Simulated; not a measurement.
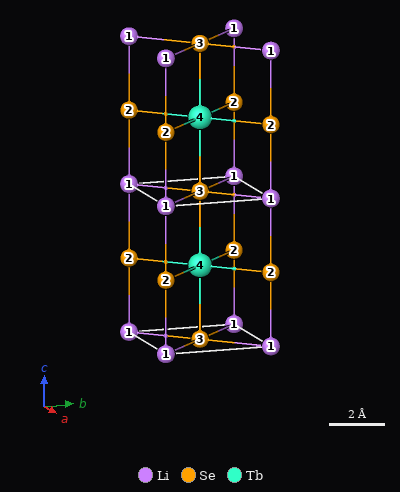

Fig. 1: The structure (ball-and-stick view of the cell of the calculation, repeated 1 × 1 × 2, seen slightly off an axis; atoms are numbered from 1 in the order of the input). Near neighbours in the crystal (not all of them lie inside the picture): Li has 6 Se at 2.79 to 2.90 Å; Se has 2 Li at 2.79 Å and 4 Tb at 2.90 Å; Se has 4 Li at 2.90 Å and 2 Tb at 2.79 Å; Tb has 6 Se at 2.79 to 2.90 Å.

Single-point calculation, with input and output: LiTbSe2

LiTbSe2 (P4/mmm, 4 atoms in the cell), computed with DFT LDA, scalar-relativistic, plane waves, PAW, no spin polarisation.

The structure derives from a Materials Project entry. It belongs to a series of runs on one base structure; here: constrained RPA, f model. Figures and captions count atoms from 1; the log counts them from 0 in places.

## Input file
```yaml
crystal:
  lattice:
    - [4.1068654702, 0.0, 0.0]
    - [0.0, 4.1068654702, 0.0]
    - [0.0, 0.0, 5.5822056072]
  atoms:
    - { symbol: Li, position: [0.0, 0.0, 0.0] }
    - { symbol: Se, position: [0.0, 0.0, 0.5] }
    - { symbol: Se, position: [0.5, 0.5, 0.0] }
    - { symbol: Tb, position: [0.5, 0.5, 0.5] }
basis:
  ecutwfc: 420
  ecutrho_ratio: 4
kpoints:
  mp_grid: { grid: [4, 4, 2] }
hamiltonian:
  xc: lda
scf:
  occupations: { method: gaussian, width: 0.05 }
  n_extra_bands: 21
output:
  eigenvalues: true
  crpa:
    accuracy: low
    n_empty_bands: 314
    ecut_chi: 150.0
    kmesh: [4, 4, 2]
    target_bands: [v4, c3]
    projections: [{ species: Tb, l: f }]
```

Run on 4 threads of Arm Neoverse V1, 24 GiB of memory available, shared host.

Command:
```bash
dft run input.yaml --threads 4 --pin off --max-ram 6144MiB --backend cpu --events-out ev --progress --plain --runs-dir out
```

## What the program printed
```
Tb: projections on atomic orbitals take those of the free atom [Kr 4d10] 4f9 5s2 5p6 5d0 6s2, of charge +0.00 (hamiltonian.pseudopotentials.projection_atoms); the dataset's partial waves leave at most 4.5e-4 of an orbital's norm unspanned inside its sphere
scf.n_extra_bands = 21 over 27 filled bands (N_el = 54.0): the run solves 48 bands
Engine: dft, aarch64-unknown-linux-gnu
Pseudopotentials: kind: paw
Pseudopotential: Li, paw, valence charge 3, recommended cutoff 420 eV (normal), Li.paw
Pseudopotential: Se, paw, valence charge 16, recommended cutoff 420 eV (normal), Se.paw
Pseudopotential: Tb, paw, valence charge 19, recommended cutoff 420 eV (normal), Tb.paw
Functional definition: SPW92
  exchange = slater_x
  correlation = pw_c
Crystal: 4 atoms, lattice volume = 94.151 Å³
Basis set: ecut = 420 eV, 1835 PW (Γ)
Bands: 48, of which v1, the nominal top of the filled ones, is band 27 counted from 1 (26 counted from 0)
Symmetry: 16 space group operations
Space group: P4/mmm (ITA 123), of the structure as read, at distance tolerance 4.5e-5 Å
k-points: 12 of 32
Non-local potential: Li, projectors of the file, l = 0: 3, l = 1: 2, l = 2: 1
Non-local potential: Se, projectors of the file, l = 0: 2, l = 1: 2, l = 2: 3, l = 3: 1
Non-local potential: Tb, projectors of the file, l = 0: 3, l = 1: 2, l = 2: 2, l = 3: 3
PAW form: soft (Blöchl's): semilocal exchange-correlation on the pseudo side does not see the compensation charge
PAW frozen core: Se, regenerated for the run's functional, and the local potential with it (the file was generated under x = pbe(κ = 0.804, μ = 0.2195149727645171), c = pbe(β = 0.06672455060314922))
PAW frozen core: Tb, regenerated for the run's functional, and the local potential with it (the file was generated under x = pbe(κ = 0.804, μ = 0.2195149727645171), c = pbe(β = 0.06672455060314922))
PAW one-centre angular grid: Li, 110 points (default); XC on 64 Gauss nodes
PAW one-centre angular grid: Se, 590 points (default); XC on 64 Gauss nodes
PAW one-centre angular grid: Tb, 590 points (default); XC on 64 Gauss nodes
Initial density: superposition of atomic densities (neutral atoms: chi_scale 0, normalization atom), corrected by the library's trained network
Initial wavefunctions: pseudopotential atomic-orbital guess
Functional: x = slater, c = lda
SCF iter   1: F=—  HF=-20702.904879 eV  |F-HF|=—  |Δ(HF+E_count)|=         —  Δρ=4.61e-2  dr2=2.15e0  ethr=1.77e-3  ⟨swp⟩=6.0  Hψ=2490  notcnv=0  defer=49
preconditioner: auto → Kerker (q_TF=auto, 2.487 Å⁻¹)  [metal: Δε(μ)=0.009 eV  Ē_g=14.074 eV  σ=0.050 eV  W_gap=0.10  n_scr=28 (ndim 8)  ℏωp=21.0 eV  f_vac=0.001  D(μ)=52.36/eV (n_scr^D=1608)]
SCF iter   2: F=—  HF=-20703.088919 eV  |F-HF|=—  |Δ(HF+E_count)|=   1.84e-1  Δρ=8.62e-2  dr2=2.18e0  ethr=1.77e-3  ⟨swp⟩=1.7  Hψ=694  notcnv=0  defer=57  recentre
SCF iter   3: F=—  HF=-20702.914021 eV  |F-HF|=—  |Δ(HF+E_count)|=   1.75e-1  Δρ=4.78e-2  dr2=1.81e0  ethr=1.77e-3  ⟨swp⟩=1.6  Hψ=450  notcnv=0  defer=57
SCF iter   4: F=—  HF=-20702.899134 eV  |F-HF|=—  |Δ(HF+E_count)|=   1.49e-2  Δρ=4.40e-2  dr2=1.63e0  ethr=1.77e-3  ⟨swp⟩=1.0  Hψ=549  notcnv=0  defer=56
SCF iter   5: F=—  HF=-20702.874584 eV  |F-HF|=—  |Δ(HF+E_count)|=   2.46e-2  Δρ=3.49e-2  dr2=9.31e-1  ethr=1.77e-3  ⟨swp⟩=1.6  Hψ=450  notcnv=0  defer=56
SCF iter   6: F=—  HF=-20702.833107 eV  |F-HF|=—  |Δ(HF+E_count)|=   4.15e-2  Δρ=1.19e-2  dr2=1.52e-1  ethr=1.72e-3  ⟨swp⟩=1.6  Hψ=526  notcnv=0  defer=56
SCF iter   7: F=—  HF=-20702.827149 eV  |F-HF|=—  |Δ(HF+E_count)|=   5.96e-3  Δρ=5.33e-3  dr2=3.58e-2  ethr=2.82e-4  ⟨swp⟩=1.5  Hψ=565  notcnv=0  defer=121
SCF iter   8: F=—  HF=-20702.828927 eV  |F-HF|=—  |Δ(HF+E_count)|=   1.78e-3  Δρ=6.86e-3  dr2=2.08e-2  ethr=6.64e-5  ⟨swp⟩=1.6  Hψ=526  notcnv=0  defer=134
SCF iter   9: F=—  HF=-20702.824851 eV  |F-HF|=—  |Δ(HF+E_count)|=   4.08e-3  Δρ=2.11e-3  dr2=1.61e-3  ethr=3.86e-5  ⟨swp⟩=1.6  Hψ=456  notcnv=0  defer=134
SCF iter  10: F=—  HF=-20702.824496 eV  |F-HF|=—  |Δ(HF+E_count)|=   3.55e-4  Δρ=9.30e-4  dr2=3.23e-4  ethr=2.98e-6  ⟨swp⟩=1.2  Hψ=464  notcnv=0  defer=134
SCF iter  11: F=—  HF=-20702.824653 eV  |F-HF|=—  |Δ(HF+E_count)|=   1.57e-4  Δρ=2.59e-3  dr2=1.96e-3  ethr=5.98e-7  ⟨swp⟩=2.0  Hψ=496  notcnv=0  defer=134  recentre
SCF iter  12: F=—  HF=-20702.824486 eV  |F-HF|=—  |Δ(HF+E_count)|=   1.67e-4  Δρ=4.87e-4  dr2=7.80e-5  ethr=5.98e-7  ⟨swp⟩=1.5  Hψ=455  notcnv=0  defer=134
SCF iter  13: F=—  HF=-20702.824474 eV  |F-HF|=—  |Δ(HF+E_count)|=   1.19e-5  Δρ=1.48e-4  dr2=1.88e-5  ethr=1.44e-7  ⟨swp⟩=1.0  Hψ=441  notcnv=0  defer=134
SCF iter  14: F=—  HF=-20702.824472 eV  |F-HF|=—  |Δ(HF+E_count)|=   1.80e-6  Δρ=5.82e-5  dr2=5.08e-6  ethr=3.48e-8  ⟨swp⟩=1.0  Hψ=441  notcnv=0  defer=134
SCF iter  15: F=—  HF=-20702.824472 eV  |F-HF|=—  |Δ(HF+E_count)|=   3.47e-7  Δρ=5.88e-5  dr2=3.17e-6  ethr=9.41e-9  ⟨swp⟩=1.1  Hψ=442  notcnv=0  defer=134
SCF iter  16: F=—  HF=-20702.824471 eV  |F-HF|=—  |Δ(HF+E_count)|=   6.92e-7  Δρ=3.21e-5  dr2=3.51e-7  ethr=5.88e-9  ⟨swp⟩=2.2  Hψ=517  notcnv=0  defer=134
SCF iter  17: F=—  HF=-20702.824471 eV  |F-HF|=—  |Δ(HF+E_count)|=   6.87e-8  Δρ=1.38e-5  dr2=8.21e-8  ethr=1.85e-10  ⟨swp⟩=8.5  Hψ=2776  notcnv=0
SCF iter  18: F=—  HF=-20702.824471 eV  |F-HF|=—  |Δ(HF+E_count)|=   9.65e-9  Δρ=1.39e-5  dr2=6.36e-8  ethr=1.52e-10  ⟨swp⟩=2.0  Hψ=953  notcnv=0
SCF iter  19: F=—  HF=-20702.824471 eV  |F-HF|=—  |Δ(HF+E_count)|=   1.30e-8  Δρ=1.93e-5  dr2=1.04e-7  ethr=1.18e-10  ⟨swp⟩=2.1  Hψ=930  notcnv=0
SCF iter  20: F=-20702.824471 eV  HF=-20702.824471 eV  |F-HF|=2.64e-8  |Δ(HF+E_count)|=   8.86e-9  Δρ=5.75e-6  dr2=1.06e-8  ethr=1.18e-10  ⟨swp⟩=1.0  Hψ=1065  notcnv=0
SCF 1 converged in 20 iterations: F = -20702.824471 eV  dr2 = 1.06e-8
  greatest PAW one-centre occupation: 1.000 electrons in one spin orbital (limit 2), on the Se atom at site 2 (counted from 0), in its partial waves of l = 2
```

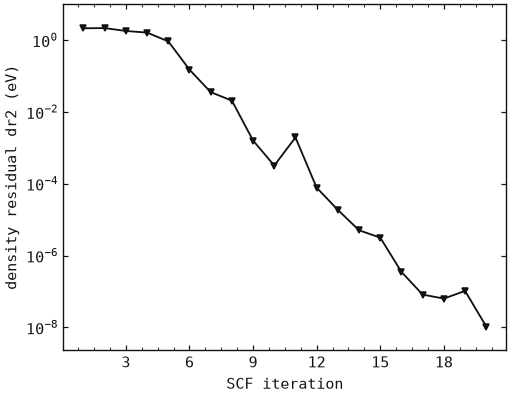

Fig. 2: Convergence of the self-consistent field: density residual dr2 against the SCF iteration. The residual comes down, with one marked jump up, by a factor of about 6, at step 11.

```
NSCF: frozen V_eff on 12 k-points
NSCF: frozen V_eff on 32 k-points
cRPA screening: q 1/32
cRPA screening: q 2/32
cRPA screening: q 3/32
cRPA screening: q 7/32 (q-point 4)
cRPA screening: q 11/32 (q-point 5)
cRPA screening: q 13/32 (q-point 6)
cRPA screening: q 15/32 (q-point 11)
cRPA screening: q 19/32 (q-point 12)
cRPA screening: q 23/32 (q-point 13)
cRPA screening: q 27/32 (q-point 14)
cRPA screening: q 31/32 (q-point 21)
cRPA screening: q 32/32 (q-point 22)
SCF converged after 20 iterations
Free energy (F): -20702.824471 eV
Harris-Foulkes:  -20702.824471 eV  (|F-HF|=2.64e-8)
Internal energy: -20702.749055 eV  (E = F + TS)
E sigma→0 (E₀):  -20702.786763 eV
Entropy (-TS):   -0.075416 eV (-18.854 meV/atom)
Fermi energy:    7.867347 eV
--- Per-component energies (eV) ---
  E_band       = -886.204115
  E_kinetic    = 611.673419
  E_local      = -8381.768176  (includes V_loc(G=0)·N_el)
  E_nonlocal   = -522.788991
  E_hartree    = 3851.112934
  E_xc         = -404.108062
  E_vxc        = -413.772985  (∫ρ·V_xc dr)
  E_paw        = -10185.552538  (= ΣΔE_a)
  E_vpaw       = 118.228745  (= ΣTr[D̂ρ^β])
  E_aug_tail   = -0.001174  (compensation charges beyond the density's cutoff)
  E_ewald      = -5677.178463
  E_core_change = 5.861996  (= ΣΔE_core)
  E_smearing   = -0.075416  (= −TS)
  E_closure    = -0.000000  (closes the sum)
  Σ components = -20702.824471   (vs F -20702.824471, Δ=0.00e0)
--- Band table (eV; the first three rows and the last of 12) ---
  k-point 0: bands = ["-39.2189", "-39.2109", "-39.2103", "-39.2064", "-39.2064", "-38.8085", "-38.8005", "-38.7991", "-38.7991", "-38.7983", "-36.8575", "-35.4114", "-12.6493", "-12.4986", "-12.4986", "-4.8737", "-3.9813", "4.7687", "6.1108", "6.1108", "6.9383", "7.0629", "7.0629", "7.8314", "7.8354", "7.9649", "7.9649", "8.4158", "8.4158", "8.4251", "8.7209", "10.8929", "11.3183", "11.3183", "11.4469", "12.1365", "12.7047", "14.9404", "17.7393", "17.7778", "17.7778", "17.8856", "19.7066", "19.7066", "20.2078", "20.2736", "21.8438", "22.8380"]
  k-point 1: bands = ["-39.2189", "-39.2109", "-39.2103", "-39.2064", "-39.2064", "-38.8080", "-38.8005", "-38.7991", "-38.7991", "-38.7983", "-36.8576", "-35.4122", "-12.6894", "-12.4977", "-12.4977", "-4.7304", "-3.8060", "4.7082", "5.4840", "6.3110", "6.3110", "6.7103", "6.7103", "7.7967", "7.7967", "7.8252", "7.8343", "7.8586", "8.2484", "8.2484", "8.8328", "11.4748", "11.5014", "12.9794", "12.9794", "13.4493", "13.8441", "14.2628", "16.9299", "16.9299", "17.7664", "17.7664", "17.7848", "18.4520", "19.5695", "21.0196", "22.2464", "23.0070"]
  k-point 2: bands = ["-39.2190", "-39.2108", "-39.2102", "-39.2064", "-39.2064", "-38.8085", "-38.8005", "-38.7991", "-38.7991", "-38.7982", "-36.8574", "-35.4095", "-12.6423", "-12.6027", "-12.4842", "-4.5534", "-3.9364", "4.8604", "4.9459", "5.6995", "6.0719", "6.7541", "7.1095", "7.8248", "7.8252", "7.8358", "7.9343", "7.9481", "8.0584", "8.1283", "10.2818", "11.5433", "11.5480", "12.3359", "12.7720", "13.4746", "13.8797", "15.5748", "15.7187", "16.2047", "17.7085", "17.8645", "18.4196", "19.2082", "19.8211", "21.4136", "22.6805", "22.8212"]
  k-point 11: bands = ["-39.2197", "-39.2105", "-39.2099", "-39.2064", "-39.2064", "-38.8079", "-38.8006", "-38.7991", "-38.7991", "-38.7980", "-36.8572", "-35.4031", "-12.6603", "-12.6235", "-12.6235", "-4.4365", "-3.4368", "5.0710", "5.0710", "5.1372", "5.4694", "5.4694", "5.8020", "7.7704", "7.7935", "7.7935", "7.8273", "7.8273", "7.8835", "7.9696", "11.7782", "11.7782", "12.4644", "13.3896", "13.8389", "14.2063", "14.3781", "15.2525", "15.2525", "17.2098", "17.2098", "18.8362", "18.8504", "20.9729", "20.9729", "21.7090", "22.3233", "22.6406"]
--- cRPA (band scheme, projected local orbitals): target bands 24..30 (1-based), 7 Wannier function(s), 4×4×2 mesh, 341 bands' worth read of 346 solved, ecut_chi 150.0 eV, v(q+G=0) probe_charge, pair densities all_electron ---
  bands read: the sum over 341 bands ends inside a degenerate multiplet in 1 slot, whose members it reads at an even weight; the widest, k=21: bands 341 to 342 (counted from 1) at 1/2 each
  χ-basis size per q: N_G = 379..408
  window electrons = 8.0000, filled by tetrahedron_uncorrected; constrained ε̄⁻¹(q = 0, 0) head = 0.131716; min gauge Gram eig = 0.4888
  Kanamori averages over each shell's own Wannier functions (sites counted from 0, functions from 1):
    Site 3, 4F, 7 of 7 f orbitals (Wannier functions 1, 2, 3, 4, 5, 6, 7; wannier90's mr 1, 2, 3, 4, 5, 6, 7):
      screened: U = 3.8122 eV, U' = 2.5879 eV, J = 0.5588 eV
      screened f-shell averages: U_bar = F0 = 2.7628 eV, J_bar = 0.7337 eV
      screened, to within: U = 7.5e-2 eV, U' = 7.4e-2 eV, J = 8.6e-3 eV
      screened f-shell averages, to within: U_bar = 5.8e-2 eV, J_bar = 1.2e-2 eV
      bare: V = 28.3432 eV, V' = 26.6609 eV, J = 0.7572 eV
      bare f-shell averages: V_bar = F0 = 26.9013 eV, J_bar = 0.9976 eV
  Hermiticity witness max|P − P†| over intra, direct and exchange elements: 2.13e-14 eV (screened), 1.57e-19 eV (bare)
  Reality witness max|Im| over intra, direct and exchange elements: 1.63e-18 eV (screened), 1.40e-17 eV (bare)
```

## File populations.tsv
```
format = "dft-crpa/5"
scheme = "band"
gauge = "projected_orbitals"
pair_densities = "all_electron"
projection_atoms = { Tb = "[Kr 4d10] 4f9 5s2 5p6 5d0 6s2" }
channels = "unpolarised"
target_bands = [24, 30] # 1-based inclusive; [v4, c3]
n_wann = 7
kmesh = [4, 4, 2]
coulomb_singularity = "probe_charge" # how the value at q + G = 0 is made
n_bands = 341 # of the sum over states
n_bands_solved = 346 # n_bands and the guard bands above it
multiplets_cut = [{ ik = 21, bands_in_whole_multiplets = 340, multiplet_ends_at = 342 }] # where n_bands ends inside a multiplet, whose members the sum reads at an even weight
ecut_chi_ev = 150.0 # of the sum over states
n_g_chi_min = 379 # of the sum over states
n_g_chi_max = 408 # of the sum over states
occupation_method = "tetrahedron_uncorrected" # the fill of the pass's bands
window_electrons = 8.000000000000016
eps_inv_head = 0.13171623357352275 # over all bands where the run has bounds, under no bound itself
head_ev = 0.3545498330734841 # what the value at q + G = 0 adds to the screened u_ev, u_prime_ev and u_bar_ev
gauge_min_gram_eig = 0.48876183597041384
accuracy = "low"
bounded_pairs = "on_site"
relative_bound_asked = 0.05 # of a bounded pair's interaction with itself less a negative term about q + G = 0
relative_bound = 0.0488929184947492 # the widest that a transfer ended at; inf where a lower bound tells none
atom_cut_share = 0.018830768394351972 # the most of relative_bound that the cut of the atoms' weakest response takes off q + G = 0
n_iterations_per_q = [2, 2, 3, 2, 3, 1, 3, 2, 3, 2, 3, 2, 3, 1, 3, 2, 3, 1, 3, 1, 3, 1, 3, 1, 3, 2, 3, 2, 3, 1, 3, 2] # Sternheimer iterations of each transfer, or of the one that it is turned from
solved_q = [0, 1, 2, 3, 4, 5, 10, 11, 12, 13, 20, 21] # counted from 0 in that order: the transfers that were solved themselves
n_responses = 264 # of points of the mesh and spins, over the transfers in solved_q
omitted_band_gap_ev = 117.20530441037312 # the levels above the bands read over the highest of their spin channel that holds electrons, at the least
largest_band_residual_ev = 1.7778520885903795e-5
dielectric_floor = 0.9035692799512358 # under the dielectric matrices' eigenvalues off q + G = 0

[[shells]]
site = 3 # counted from 0, as a deck's `site` is
l = "f"
label = "4F" # of the pseudo-atomic shell
wannier_functions = [1, 2, 3, 4, 5, 6, 7] # counted from 1, as the tensor files' indices are
mr = [1, 2, 3, 4, 5, 6, 7] # each function's real harmonic by wannier90's number, 1 to 2l+1, in the order of wannier_functions

[shells.screened]
u_ev = 3.812170803314746
u_prime_ev = 2.5879239405666588
j_ev = 0.5587957384283355
u_bar_ev = 2.762816349530671
j_bar_ev = 0.733688147392348

[shells.screened_half_width]
u_ev = 0.07406459261596533
u_prime_ev = 0.0731139206828192
j_ev = 0.008574079275925104
u_bar_ev = 0.05765435908918466
j_bar_ev = 0.011309118197055216

[shells.bare]
v_ev = 28.34323062856303
v_prime_ev = 26.660923997230405
j_ev = 0.7572354264014572
v_bar_ev = 26.90125351599221
j_bar_ev = 0.9975649451632609
```

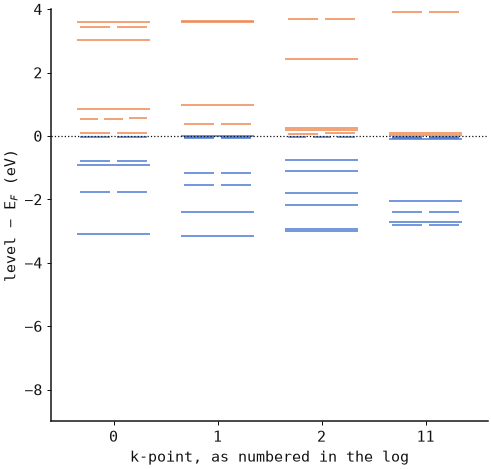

Fig. 3: Kohn–Sham levels near the Fermi level (dotted) at the few k-points that the log prints; levels within 0.02 eV of each other stand side by side. The system is metallic on the full mesh.

## Results in brief

| quantity | value |
| --- | --- |
| outcome | converged |
| space group (tolerance 0.01 Å) | P4/mmm (123) |
| electrons treated | 54 |
| free energy | −20702.8245 eV |
| Fermi energy | 7.867 eV |
| gap on the k-point mesh | none (metallic) |
| wall time | 5.6 min (CPU time 22 min) |
| peak memory | 1.3 GiB |

The f shell of Tb is treated without spin polarisation, U or a localised state, so a metallic result may be an artefact of the set-up. The k-point mesh is coarse for a cell of this size, so the results may not be converged.
